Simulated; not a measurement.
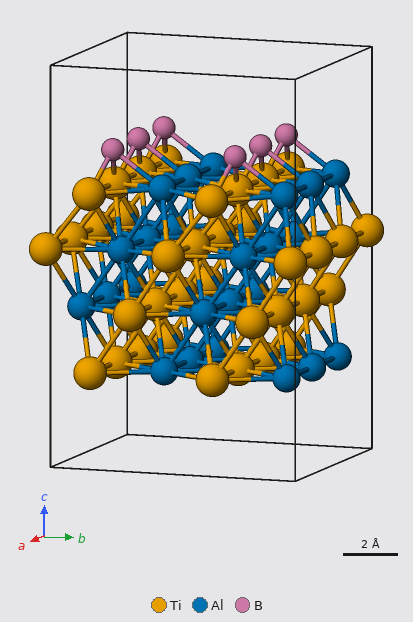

The structure as given in the input (ball-and-stick view of the 3 × 2 repeat of the cell, with the vacuum cut short, seen slightly off an axis).

**Run report: Ti₄Al₄B, single-point calculation**

System: Ti₄Al₄B (slab, 9 atoms in the cell).
Method: DFT, PBEsol, plane waves, PAW, no spin polarisation.

The structure derives from an entry of the Crystallography Open Database. Figures and captions count atoms from 1; the log counts them from 0 in places.

**Input file**
```yaml
crystal:
  lattice:
    - [2.7951585984, 0.0, 0.0]
    - [0.0, 4.9116531041, 0.0]
    - [0.0, 0.0, 25.8951857509]
  atoms:
    - { symbol: Ti, position: [0.0, 0.3238601684, 0.3282463421] }
    - { symbol: Al, position: [0.5, 0.8238601684, 0.3282463421] }
    - { symbol: Ti, position: [0.0, 0.6477203369, 0.4170039696] }
    - { symbol: Al, position: [0.5, 0.1477203369, 0.4170039696] }
    - { symbol: Ti, position: [0.0, 0.9610466034, 0.5073546859] }
    - { symbol: Al, position: [0.5, 0.4734256942, 0.5035918445] }
    - { symbol: Ti, position: [0.0, 0.3146064636, 0.5921602924] }
    - { symbol: Al, position: [0.5, 0.8077947845, 0.5973385844] }
    - { symbol: B, position: [0.5, 0.4036920942, 0.6503588755] }
basis:
  ecutwfc: 420
kpoints:
  mp_grid: { grid: [10, 6, 1] }
hamiltonian:
  xc: pbesol
scf:
  occupations: { method: gaussian, width: 0.1 }
  mixing: { preconditioner: resta }
output:
  forces: true
  eigenvalues: true
efield:
  axis: 3
  dipole_correction: true
  ramp_width: 0.04
```

Machine: 2 threads of Intel Xeon @ 2.50GHz (Skylake/Cascade Lake), 64 GiB of memory available, shared host.

Launched with:
```bash
dft run input.yaml --threads 2 --pin off --max-ram 5120MiB --backend cpu --events-out ev --progress --plain --runs-dir out
```

**Log**
```
Engine: dft, x86_64-unknown-linux-gnu
Pseudopotentials: kind: paw
Pseudopotential: Ti, paw, valence charge 12, recommended cutoff 420 eV (normal), Ti.paw
Pseudopotential: Al, paw, valence charge 3, recommended cutoff 420 eV (normal), Al.paw
Pseudopotential: B, paw, valence charge 3, recommended cutoff 420 eV (normal), B.paw
Functional definition: PBEsol
  exchange = pbesol_x
  correlation = pbesol_c
Crystal: 9 atoms, lattice volume = 355.511 Å³
Basis set: ecut = 420 eV, 6979 PW (Γ), exchange–correlation on 40×72×360 points (8 copies of the dense FFT grid, shifted against one another)
Bands: 41, of which v1, the nominal top of the filled ones, is band 32 counted from 1 (31 counted from 0)
Symmetry: 2 space group operations
Space group: Pm (ITA 6), of the structure as read, at distance tolerance 7.1e-5 Å
k-points: 24 of 60 (time reversal used)
Non-local potential: Ti, projectors of the file, l = 0: 3, l = 1: 2, l = 2: 3, l = 3: 1
Non-local potential: Al, projectors of the file, l = 0: 2, l = 1: 2, l = 2: 1
Non-local potential: B, projectors of the file, l = 0: 2, l = 1: 2, l = 2: 1
PAW form: soft (Blöchl's): semilocal exchange-correlation on the pseudo side does not see the compensation charge
PAW frozen core: Ti, regenerated for the run's functional, and the local potential with it (the file was generated under x = pbe(κ = 0.804, μ = 0.2195149727645171), c = pbe(β = 0.06672455060314922))
PAW frozen core: Al, regenerated for the run's functional, and the local potential with it (the file was generated under x = pbe(κ = 0.804, μ = 0.2195149727645171), c = pbe(β = 0.06672455060314922))
PAW frozen core: B, regenerated for the run's functional, and the local potential with it (the file was generated under x = pbe(κ = 0.804, μ = 0.2195149727645171), c = pbe(β = 0.06672455060314922))
PAW one-centre angular grid: Ti, 590 points (default); XC on 64 Gauss nodes
PAW one-centre angular grid: Al, 110 points (default); XC on 64 Gauss nodes
PAW one-centre angular grid: B, 110 points (default); XC on 64 Gauss nodes
Initial density: superposition of atomic densities (neutral atoms: chi_scale 0, normalization atom), corrected by the library's trained network
Initial wavefunctions: pseudopotential atomic-orbital guess
Functional: x = pbesol(κ = 0.804, μ = 0.12345679012345678), c = pbesol(β = 0.046)
SCF iter   1: F=—  HF=-12145.165127 eV  |F-HF|=—  |Δ(HF+E_count)|=         —  Δρ=1.10e-2  dr2=3.15e0  ethr=1.77e-3  p=-0.041 e·Å  D=-2.11e-2 V/Å  ΔV_dip=0.55 eV  dr2_dipole=1.64e-3  V_vac-E_F(+/−)=4.95/4.40 eV  ⟨swp⟩=8.3  Hψ=4705  notcnv=0
efield: sawtooth ramp at fractional position 0.9693 (placed from the atoms, in the widest stretch of the axis that holds none; the zero of the levels goes with the place), width 0.0400; the density the first Hamiltonian is built on has a dipole p = -0.041 e·Å; the dipole correction subtracts the counter field D = -2.11e-2 V/Å, which shifts the + side's vacuum level by +0.55 eV against the − side's; the planar-averaged density in the ramp window peaks in size at 8.3e-6 e/Å³
preconditioner: resta → none: no Penn estimate of ε∞ (the spectrum reads as a metal's), so the residual is mixed unfiltered; type scf.mixing.eps_inf to filter at a value of your own  [metal: Δε(μ)=0.018 eV  Ē_g=4.072 eV  σ=0.100 eV  W_gap=0.10  ℏωp=11.0 eV]
SCF iter   2: F=—  HF=-12166.344211 eV  |F-HF|=—  |Δ(HF+E_count)|=    2.12e1  Δρ=1.55e-1  dr2=6.82e2  ethr=1.77e-3  p=-0.082 e·Å  D=-4.16e-2 V/Å  ΔV_dip=1.08 eV  dr2_dipole=4.53e1  V_vac-E_F(+/−)=2.74/1.66 eV  ⟨swp⟩=7.8  Hψ=3125  notcnv=0  defer=54  κ⁻¹=1.0e0(r=1)
SCF iter   3: F=—  HF=-12156.601245 eV  |F-HF|=—  |Δ(HF+E_count)|=    9.74e0  Δρ=1.08e-1  dr2=8.75e2  ethr=1.77e-3  p=0.292 e·Å  D=1.49e-1 V/Å  ΔV_dip=-3.85 eV  dr2_dipole=3.99e2  V_vac-E_F(+/−)=2.09/5.94 eV  ⟨swp⟩=7.0  Hψ=3058  notcnv=0  defer=59  κ⁻¹=1.0e-1(r=2)
SCF iter   4: F=—  HF=-12145.251814 eV  |F-HF|=—  |Δ(HF+E_count)|=    1.13e1  Δρ=1.62e-2  dr2=5.12e0  ethr=1.77e-3  p=-0.052 e·Å  D=-2.63e-2 V/Å  ΔV_dip=0.68 eV  dr2_dipole=1.02e0  V_vac-E_F(+/−)=4.77/4.09 eV  ⟨swp⟩=5.5  Hψ=2213  notcnv=0  defer=50  κ⁻¹=3.1e-4(r=3)
SCF iter   5: F=—  HF=-12145.070973 eV  |F-HF|=—  |Δ(HF+E_count)|=   1.81e-1  Δρ=5.51e-3  dr2=5.06e-1  ethr=1.77e-3  p=-0.050 e·Å  D=-2.57e-2 V/Å  ΔV_dip=0.66 eV  dr2_dipole=2.08e-1  V_vac-E_F(+/−)=4.82/4.16 eV  ⟨swp⟩=3.6  Hψ=1484  notcnv=0  defer=59  κ⁻¹=2.4e-5(r=4)
SCF iter   6: F=—  HF=-12145.045146 eV  |F-HF|=—  |Δ(HF+E_count)|=   2.58e-2  Δρ=3.40e-3  dr2=3.28e-1  ethr=8.04e-4  p=-0.033 e·Å  D=-1.66e-2 V/Å  ΔV_dip=0.43 eV  dr2_dipole=9.37e-2  V_vac-E_F(+/−)=4.73/4.30 eV  ⟨swp⟩=2.1  Hψ=1244  notcnv=0  defer=59  κ⁻¹=2.6e-6(r=5)
SCF iter   7: F=—  HF=-12145.039907 eV  |F-HF|=—  |Δ(HF+E_count)|=   5.24e-3  Δρ=2.06e-3  dr2=1.46e-1  ethr=5.21e-4  p=-0.044 e·Å  D=-2.24e-2 V/Å  ΔV_dip=0.58 eV  dr2_dipole=7.24e-2  V_vac-E_F(+/−)=4.81/4.23 eV  ⟨swp⟩=2.0  Hψ=1244  notcnv=0  defer=59  κ⁻¹=9.0e-7(r=6)
SCF iter   8: F=—  HF=-12145.032940 eV  |F-HF|=—  |Δ(HF+E_count)|=   6.97e-3  Δρ=1.53e-3  dr2=2.30e-2  ethr=2.32e-4  p=-0.032 e·Å  D=-1.64e-2 V/Å  ΔV_dip=0.43 eV  dr2_dipole=2.00e-3  V_vac-E_F(+/−)=4.64/4.22 eV  ⟨swp⟩=2.2  Hψ=1223  notcnv=0  defer=59  κ⁻¹=8.8e-7(r=7)
SCF iter   9: F=—  HF=-12145.031130 eV  |F-HF|=—  |Δ(HF+E_count)|=   1.81e-3  Δρ=4.43e-4  dr2=2.91e-3  ethr=3.64e-5  p=-0.029 e·Å  D=-1.49e-2 V/Å  ΔV_dip=0.39 eV  dr2_dipole=6.02e-4  V_vac-E_F(+/−)=4.66/4.28 eV  ⟨swp⟩=2.0  Hψ=1266  notcnv=0  defer=59  κ⁻¹=2.8e-7(r=8)
SCF iter  10: F=—  HF=-12145.030929 eV  |F-HF|=—  |Δ(HF+E_count)|=   2.01e-4  Δρ=2.27e-4  dr2=2.56e-4  ethr=4.62e-6  p=-0.029 e·Å  D=-1.48e-2 V/Å  ΔV_dip=0.38 eV  dr2_dipole=3.50e-5  V_vac-E_F(+/−)=4.64/4.26 eV  ⟨swp⟩=2.2  Hψ=1223  notcnv=0  defer=59  κ⁻¹=7.4e-8(r=8)
SCF iter  11: F=—  HF=-12145.030915 eV  |F-HF|=—  |Δ(HF+E_count)|=   1.38e-5  Δρ=9.38e-5  dr2=6.14e-5  ethr=4.06e-7  p=-0.028 e·Å  D=-1.44e-2 V/Å  ΔV_dip=0.37 eV  dr2_dipole=1.12e-5  V_vac-E_F(+/−)=4.64/4.26 eV  ⟨swp⟩=2.9  Hψ=1547  notcnv=0  defer=59  κ⁻¹=5.1e-8(r=8)
SCF iter  12: F=—  HF=-12145.030894 eV  |F-HF|=—  |Δ(HF+E_count)|=   2.10e-5  Δρ=6.66e-5  dr2=1.12e-4  ethr=9.75e-8  p=-0.028 e·Å  D=-1.44e-2 V/Å  ΔV_dip=0.37 eV  dr2_dipole=1.51e-5  V_vac-E_F(+/−)=4.64/4.26 eV  ⟨swp⟩=2.2  Hψ=1328  notcnv=0  defer=59  κ⁻¹=6.9e-6(r=8)
SCF iter  13: F=—  HF=-12145.030901 eV  |F-HF|=—  |Δ(HF+E_count)|=   6.66e-6  Δρ=1.14e-4  dr2=6.79e-4  ethr=9.75e-8  p=-0.029 e·Å  D=-1.45e-2 V/Å  ΔV_dip=0.38 eV  dr2_dipole=2.91e-4  V_vac-E_F(+/−)=4.64/4.26 eV  ⟨swp⟩=2.0  Hψ=1077  notcnv=0  defer=59  κ⁻¹=6.0e-5(r=8)
SCF iter  14: F=—  HF=-12145.030892 eV  |F-HF|=—  |Δ(HF+E_count)|=   8.49e-6  Δρ=1.45e-5  dr2=3.16e-6  ethr=9.75e-8  p=-0.028 e·Å  D=-1.44e-2 V/Å  ΔV_dip=0.37 eV  dr2_dipole=3.82e-7  V_vac-E_F(+/−)=4.64/4.26 eV  ⟨swp⟩=1.5  Hψ=976  notcnv=0  defer=59  κ⁻¹=6.7e-6(r=8)
SCF iter  15: F=—  HF=-12145.030892 eV  |F-HF|=—  |Δ(HF+E_count)|=   8.24e-8  Δρ=1.41e-5  dr2=3.70e-6  ethr=5.02e-9  p=-0.028 e·Å  D=-1.44e-2 V/Å  ΔV_dip=0.37 eV  dr2_dipole=6.68e-7  V_vac-E_F(+/−)=4.64/4.26 eV  ⟨swp⟩=2.5  Hψ=1245  notcnv=0  defer=59  κ⁻¹=5.0e-6(r=8)
SCF iter  16: F=—  HF=-12145.030892 eV  |F-HF|=—  |Δ(HF+E_count)|=   9.32e-8  Δρ=5.23e-6  dr2=3.83e-7  ethr=5.02e-9  p=-0.028 e·Å  D=-1.44e-2 V/Å  ΔV_dip=0.37 eV  dr2_dipole=1.07e-11  V_vac-E_F(+/−)=4.64/4.26 eV  ⟨swp⟩=1.8  Hψ=1016  notcnv=0  defer=59  κ⁻¹=4.9e-6(r=8)
SCF iter  17: F=-12145.030892 eV  HF=-12145.030892 eV  |F-HF|=5.92e-8  |Δ(HF+E_count)|=   9.66e-9  Δρ=2.11e-6  dr2=6.43e-8  ethr=1.59e-10  p=-0.028 e·Å  D=-1.44e-2 V/Å  ΔV_dip=0.37 eV  dr2_dipole=1.91e-9  V_vac-E_F(+/−)=4.64/4.26 eV  ⟨swp⟩=15.8  Hψ=5133  notcnv=0
SCF 1 converged in 17 iterations: F = -12145.030892 eV  dr2 = 6.43e-8
  greatest PAW one-centre occupation: 0.999 electrons in one spin orbital (limit 2), on the Ti atom at site 6 (counted from 0), in its partial waves of l = 0
```

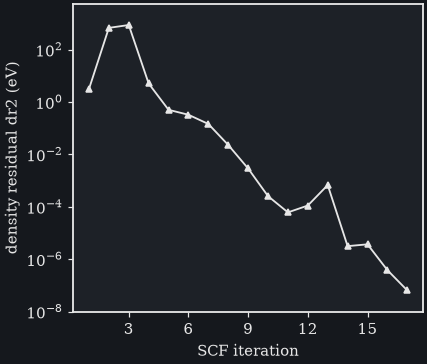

Convergence of the self-consistent field: density residual dr2 against the SCF iteration. The residual falls unevenly and jumps up by a factor of two or more 2 times on the way down.

```
SCF converged after 17 iterations
Stability not checked: this state was not tested for a lower state beside it, because the mixer in use, unlike msr1, does not test its closes by its own steps (another_mixer; see scf.mixing.algorithm and scf.lower_state_search)
Free energy (F): -12145.030892 eV
Harris-Foulkes:  -12145.030892 eV  (|F-HF|=5.92e-8)
Internal energy: -12144.985502 eV  (E = F + TS)
E sigma→0 (E₀):  -12145.008197 eV
Entropy (-TS):   -0.045390 eV (-5.043 meV/atom)
Fermi energy:    1.523669 eV
Dipole field:    D = -0.014425 V/Å  (p = -0.028340 e·Å, saw-weighted, corrected)
Work function:   Φ+ = 4.6368 eV   Φ− = 4.2632 eV
Levels:          The Fermi level and band energies are counted from a zero that moves with the ramp; work functions are not
--- Per-component energies (eV) ---
  E_band       = -1233.705621
  E_kinetic    = 1224.877354
  E_local      = -49667.329783  (includes V_loc(G=0)·N_el)
  E_nonlocal   = 96.074872
  E_hartree    = 24226.164959
  E_xc         = -573.342737
  E_vxc        = -636.724987  (∫ρ·V_xc dr)
  E_paw        = -5986.834103  (= ΣΔE_a)
  E_vpaw       = -702.517021  (= ΣTr[D̂ρ^β])
  E_aug_tail   = 0.000457  (compensation charges beyond the density's cutoff)
  E_efield     = 0.000204  (sawtooth field / dipole correction)
  E_vefield    = -0.447552  (∫n·V_field dr)
  E_ewald      = 18534.754471
  E_core_change = 0.648804  (= ΣΔE_core)
  E_smearing   = -0.045390  (= −TS)
  E_closure    = 0.000000  (closes the sum)
  Σ components = -12145.030892   (vs F -12145.030892, Δ=0.00e0)
--- Forces (eV/Å), atoms counted from 1 ---
  atom   1  Ti     0.00000000    -0.00353970     0.37232048
  atom   2  Al     0.00000000     0.12903019    -0.24679117
  atom   3  Ti     0.00000000    -0.04618572     0.02301682
  atom   4  Al     0.00000000    -0.07356692    -0.15004327
  atom   5  Ti     0.00000000    -0.00532373     0.00674459
  atom   6  Al     0.00000000     0.00063329    -0.00311184
  atom   7  Ti     0.00000000     0.00857200     0.00703722
  atom   8  Al     0.00000000    -0.00357083    -0.00127725
  atom   9  B      0.00000000    -0.00605863    -0.00795931
  max |Σ_I F_I| component: 6.37e-5 eV/Å
--- Band table (eV; the first three rows and the last of 24) ---
  k-point 0: bands = ["-55.0909", "-54.9093", "-54.8195", "-54.6875", "-31.6346", "-31.4883", "-31.4405", "-31.3593", "-31.3054", "-31.2079", "-31.1771", "-31.0470", "-31.0454", "-30.9309", "-30.8467", "-30.7444", "-7.5870", "-6.8545", "-5.6114", "-4.2352", "-3.5431", "-1.4380", "-1.1158", "-0.8168", "-0.6961", "-0.5630", "-0.2215", "0.2349", "0.6498", "0.7601", "1.0846", "1.2394", "1.6571", "1.8040", "2.2590", "2.7995", "2.9870", "3.1248", "3.4689", "3.6565", "3.6734"]
  k-point 1: bands = ["-55.0909", "-54.9093", "-54.8195", "-54.6875", "-31.6348", "-31.4890", "-31.4410", "-31.3620", "-31.3036", "-31.2077", "-31.1772", "-31.0470", "-31.0454", "-30.9308", "-30.8468", "-30.7445", "-7.4268", "-6.7084", "-5.5016", "-4.2966", "-3.7035", "-2.0907", "-1.5326", "-1.2921", "-0.5993", "-0.2703", "0.1210", "0.2162", "0.6475", "0.8168", "1.0294", "1.2047", "1.7648", "2.0313", "2.2575", "2.7095", "2.9996", "3.2570", "3.4591", "3.5821", "3.6669"]
  k-point 2: bands = ["-55.0908", "-54.9091", "-54.8196", "-54.6875", "-31.6351", "-31.4903", "-31.4420", "-31.3671", "-31.3007", "-31.2071", "-31.1773", "-31.0470", "-31.0454", "-30.9306", "-30.8468", "-30.7445", "-6.9978", "-6.3264", "-5.3128", "-4.7662", "-3.9110", "-2.7251", "-2.2093", "-1.4809", "-0.9267", "-0.3073", "0.0550", "0.2110", "0.7893", "0.8521", "1.1247", "1.3483", "1.9599", "2.2543", "2.2936", "2.7400", "3.0285", "3.4269", "3.4293", "3.4888", "3.6073"]
  k-point 23: bands = ["-55.0268", "-54.8392", "-54.7541", "-54.6219", "-31.6058", "-31.5748", "-31.5512", "-31.4250", "-31.3645", "-31.3640", "-31.3013", "-31.2603", "-31.2332", "-31.1417", "-31.1131", "-30.8773", "-4.2268", "-3.2718", "-2.5908", "-1.9077", "-1.7849", "-1.6641", "-1.4568", "-0.9553", "-0.5901", "-0.1123", "0.0158", "0.2896", "0.6005", "1.0937", "1.3398", "1.6071", "1.7497", "1.7967", "1.8348", "1.8973", "2.0885", "2.6347", "2.6457", "2.8454", "3.0385"]
```

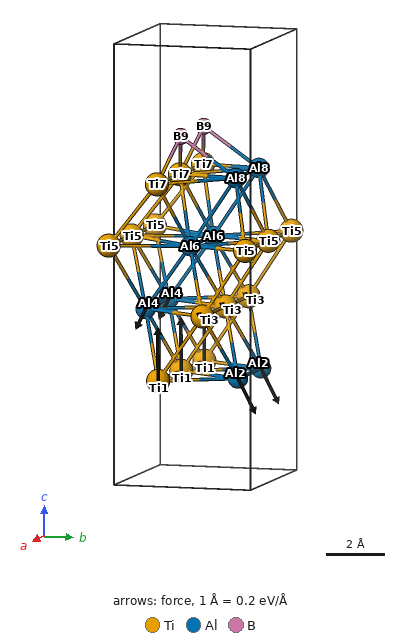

Forces on the atoms as black arrows (ball-and-stick view of the 2 × 1 repeat of the cell, with the vacuum cut short, seen slightly off an axis; atoms are numbered from 1 in the order of the input); the smallest are left out. The largest act on Ti1 (0.37 eV/Å); Al2 (0.28 eV/Å); Al4 (0.17 eV/Å). The geometry is not a stationary point of this energy.

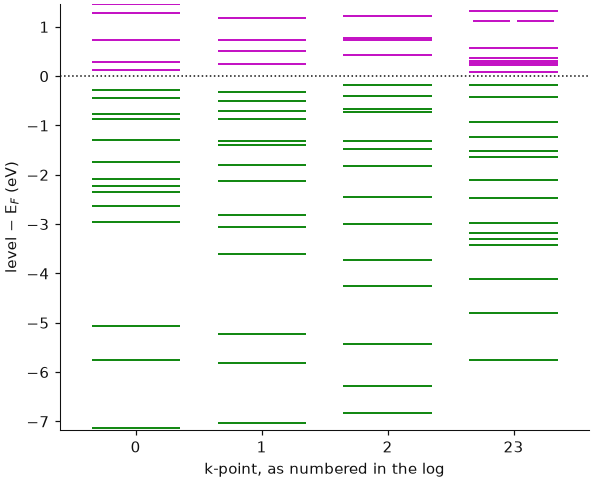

Kohn–Sham levels near the Fermi level (dotted) at the few k-points that the log prints; levels within 0.02 eV of each other stand side by side. The system is metallic on the full mesh.

**Key numbers**

```tsv
quantity	value
outcome	converged
electrons treated	63
free energy	−12145.0309 eV
Fermi energy	1.524 eV
gap on the k-point mesh	none (metallic)
largest force (length of the vector)	0.372 eV/Å
wall time	28 s (CPU time 56 s)
peak memory	0.7 GiB
```

Settings chosen away from the usual ones: scf.mixing.preconditioner set to resta.
